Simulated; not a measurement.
# AlF₃H₅NSi: a spread of methods and bases, part 2 of 2

Gaussian basis; the settings change from run to run. The steps go on from the part before.

### Step 9. B3LYP/cc-pVTZ

Set apart from the defaults: atoms shaken by 0.03 Å.

The input, in.yaml:

```yaml
crystal:
  periodic: [false, false, false]
  atoms:
    - {symbol: F, position_ang: [-1.964853, -1.883836, -0.390322]}
    - {symbol: Al, position_ang: [-0.284278, -1.581599, -0.106657]}
    - {symbol: F, position_ang: [0.096172, -1.527294, 1.451442]}
    - {symbol: F, position_ang: [0.684923, -2.389798, -1.198249]}
    - {symbol: N, position_ang: [-0.093963, 0.287750, -0.647962]}
    - {symbol: Si, position_ang: [0.454799, 1.279570, 0.665125]}
    - {symbol: H, position_ang: [0.505386, 0.265525, -1.451131]}
    - {symbol: H, position_ang: [-1.029603, 0.537522, -1.085821]}
    - {symbol: H, position_ang: [1.700485, 0.842787, 1.044960]}
    - {symbol: H, position_ang: [0.545379, 2.725915, 0.072848]}
    - {symbol: H, position_ang: [-0.632396, 1.265554, 1.694909]}
basis:
  gaussian: {orbitals: cc-pVTZ}
hamiltonian: {xc: {name: B3LYP}}
```

On the command line:

```
$ dft run in.yaml --threads 4 --pin off --events-out ev --progress --plain --max-ram 10444MiB
```

Standard output:

```text
Functional definition: B3LYP
  name "B3LYP"
  cite "Stephens, Devlin, Chabalowski & Frisch, J. Phys. Chem. 98, 11623 (1994) doi:10.1021/j100096a001"
  cite "Becke, Phys. Rev. A 38, 3098 (1988) doi:10.1103/PhysRevA.38.3098"
  cite "Lee, Yang & Parr, Phys. Rev. B 37, 785 (1988) doi:10.1103/PhysRevB.37.785"
  cite "Vosko, Wilk & Nusair, Can. J. Phys. 58, 1200 (1980) doi:10.1139/p80-159"
  parameter a0 = 0.2
  parameter ax = 0.72
  parameter ac = 0.81
  exchange = (1 - a0 - ax)*slater_x + ax*b88_x + a0*exact_x
  correlation = (1 - ac)*vwn_rpa_c + ac*lyp_c
1482 factors; their error is unknown
mean field evaluation 1: about -24199.5293 eV, gradient 8.4e1 eV
mean field evaluation 2: about -24185.0130 eV, gradient 1.3e2 eV
mean field evaluation 4: about -24209.8917 eV, gradient 5.4e0 eV
mean field evaluation 8: about -24209.9412 eV, gradient 6.7e-2 eV
mean field evaluation 16: about -24209.9675 eV, gradient 2.5e-5 eV
mean field -24209.96753906 eV, -889.6998969552 hartree, gradient 2.5e-5 eV, S^2 0.000000; 0 other end points of the search recorded, 0 dependent functions left out
reference -24209.96784859 eV, -889.6999083299 hartree; 33, 33 occupied and 225, 225 virtual orbitals, 1482 factors
Total energy: -24209.96784859 eV, -889.6999083299 hartree
```

Run time: 3.3 s. Hardware: 4 threads of Arm Neoverse V2, shared host; peak memory 0.56 GiB.

### Step 10. wB97/pcseg-2

Options: finite nuclei, relativity set to scalar, high accuracy.

The input, in.yaml:

```yaml
crystal:
  periodic: [false, false, false]
  atoms:
    - {symbol: F, position_ang: [-1.957027, -1.872712, -0.411143]}
    - {symbol: Al, position_ang: [-0.342236, -1.626263, -0.138280]}
    - {symbol: F, position_ang: [0.122377, -1.499472, 1.453180]}
    - {symbol: F, position_ang: [0.722544, -2.388255, -1.152342]}
    - {symbol: N, position_ang: [-0.130107, 0.273539, -0.691939]}
    - {symbol: Si, position_ang: [0.439798, 1.345370, 0.646016]}
    - {symbol: H, position_ang: [0.515967, 0.279400, -1.478583]}
    - {symbol: H, position_ang: [-1.031648, 0.575106, -1.055981]}
    - {symbol: H, position_ang: [1.764631, 0.846259, 1.055890]}
    - {symbol: H, position_ang: [0.548459, 2.718347, 0.091906]}
    - {symbol: H, position_ang: [-0.587357, 1.291681, 1.701676]}
basis:
  gaussian: {orbitals: pcseg-2, nuclear_model: gaussian}
hamiltonian: {xc: {name: wB97}, pseudopotentials: {relativity: scalar}}
accuracy: high
output: {forces: true}
```

The command is unchanged.

Standard output:

```text
Functional definition: wB97
  name "wB97"
  cite "Chai & Head-Gordon, J. Chem. Phys. 128, 084106 (2008) doi:10.1063/1.2834918"
  cite "Becke, J. Chem. Phys. 107, 8554 (1997) doi:10.1063/1.475007"
  parameter omega = 0.4/bohr
  parameter cx1 = 1.13116
  parameter cx2 = -2.74915
  parameter cx3 = 12.0900
  parameter cx4 = -5.71642
  parameter css1 = -2.55352
  parameter css2 = 11.8926
  parameter css3 = -26.9452
  parameter css4 = 17.0927
  parameter cos1 = 3.99051
  parameter cos2 = -17.0066
  parameter cos3 = 1.07292
  parameter cos4 = 8.88211
  # The coefficients of nought are those of the uniform gas.
  exchange = spin_sum(e_x_unif_sr(omega)*poly(b97_u_x, 1, cx1, cx2, cx3, cx4)) + exact_x_lr(omega)
  correlation = spin_sum(e_c_pw_same_spin*poly(b97_u_same, 1, css1, css2, css3, css4))
      + integral(e_c_pw_opposite_spin*poly(b97_u_opposite, 1, cos1, cos2, cos3, cos4))
4722 factors; integrals over basis functions are off by at most 2.2e-8 eV
839 factors; integrals over basis functions are off by at most 2.5e-9 eV
mean field evaluation 1: about -24234.1005 eV, gradient 7.0e1 eV
mean field evaluation 2: about -24234.6411 eV, gradient 7.4e1 eV
mean field evaluation 4: about -24241.7351 eV, gradient 2.8e0 eV
mean field evaluation 8: about -24241.7481 eV, gradient 6.5e-2 eV
mean field evaluation 16: about -24241.7481 eV, gradient 1.7e-5 eV
mean field -24241.74810700 eV, -890.8678112852 hartree, gradient 8.3e-8 eV, S^2 0.000000; 0 other end points of the search recorded, 0 dependent functions left out
the calculation of the forces begins
reference -24241.74810524 eV, -890.8678112205 hartree; 33, 33 occupied and 225, 225 virtual orbitals, 4722 factors
Total energy: -24241.74810524 eV, -890.8678112205 hartree
Relativity: scalar
Atom 0 at    -1.957027    -1.872712    -0.411143 Å, force    -0.165134    -0.035791    -0.026060 eV/Å
Atom 1 at    -0.342236    -1.626263    -0.138280 Å, force    -0.005796     0.012271    -0.031607 eV/Å
Atom 2 at     0.122377    -1.499472     1.453180 Å, force     0.048543     0.005206     0.172699 eV/Å
Atom 3 at     0.722544    -2.388255    -1.152342 Å, force     0.106039    -0.088099    -0.101153 eV/Å
Atom 4 at    -0.130107     0.273539    -0.691939 Å, force    -0.014009     0.053948    -0.083344 eV/Å
Atom 5 at     0.439798     1.345370     0.646016 Å, force     0.058989     0.143895     0.101918 eV/Å
Atom 6 at     0.515967     0.279400    -1.478583 Å, force    -0.057264     0.011949     0.038892 eV/Å
Atom 7 at    -1.031648     0.575106    -1.055981 Å, force     0.068561    -0.012683     0.003612 eV/Å
Atom 8 at     1.764631     0.846259     1.055890 Å, force    -0.111626     0.032190    -0.031703 eV/Å
Atom 9 at     0.548459     2.718347     0.091906 Å, force    -0.012377    -0.119064     0.043886 eV/Å
Atom 10 at    -0.587357     1.291681     1.701676 Å, force     0.084074    -0.003824    -0.087141 eV/Å
Dipole moment:     0.161981     1.231149    -0.268292 e Å
```

Wall time 40 s (4 threads of Arm Neoverse V2, shared host); peak memory 2.4 GiB.

Largest force 0.186 eV/Å, dipole 6.10 D.

### Step 11. The runs in one table

```
               level  charge  multiplicity               geometry  functions  energy (eV)   time
wB97X-V/ANO-RCC-VTZP       0             1  relaxed, point charge        258   -24241.266   18 s
      HF/def2-mTZVPP       0             3                relaxed        170   -24128.152   17 s
      r2SCAN0/6-31G*       0             1                relaxed        108   -24196.433  2.2 s
     B97/aug-pcseg-2       0             1                 scaled        399   -24201.826  2 min
   PBE0-DH/def2-TZVP       0             1                relaxed        228   -24192.433   53 s
   wPBEh/aug-cc-pVTZ       0             1                 shaken        399   -24192.656   16 s
LC-wPBE/ANO-RCC-VTZP       0             1                relaxed        258   -24237.105    8 s
       B3LYP/cc-pVTZ       0             1                 shaken        258   -24209.968  3.3 s
        wB97/pcseg-2       0             1                relaxed        258   -24241.748   40 s
```

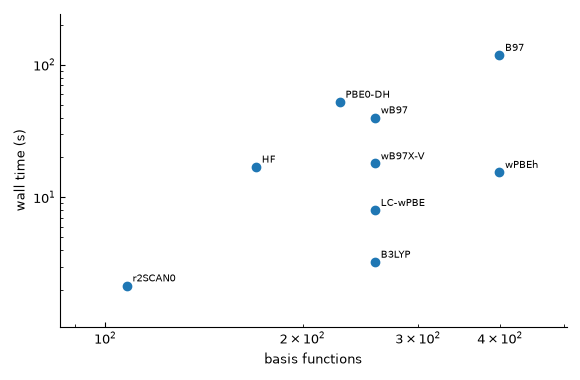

Wall time against the number of basis functions (shared host).

### Step 12. What came out

The summary covers parts 1 to 2.

| quantity | value |
| --- | --- |
| runs | 9 |
| quickest | r2SCAN0/6-31G*, 2.2 s |
| slowest | B97/aug-pcseg-2, 2 min |
| spread of total energies, same state and geometry | 49.3 eV |
| dipole, same state and geometry | 5.99 to 6.10 D |

**Reading.** Run time spans a factor of 55, from r2SCAN0/6-31G* to B97/aug-pcseg-2. The jobs differ in tasks and options as well as level. Total energies at one charge and spin differ by 49 eV between levels, so only differences within one level mean anything. Some of these runs are scalar-relativistic and others not, which shifts the totals of all-electron atoms past neon by eV; core potentials, where a basis has them, take the core out of the total altogether. At the PBE0-D4/def2-TZVP geometry and in the same state, runs without warnings or point charges leave forces up to 0.29 eV/Å (LC-wPBE/ANO-RCC-VTZP), against 3.6 eV/Å where the atoms were moved. At that geometry and state the dipole changes by 2 % between the lowest and highest value.
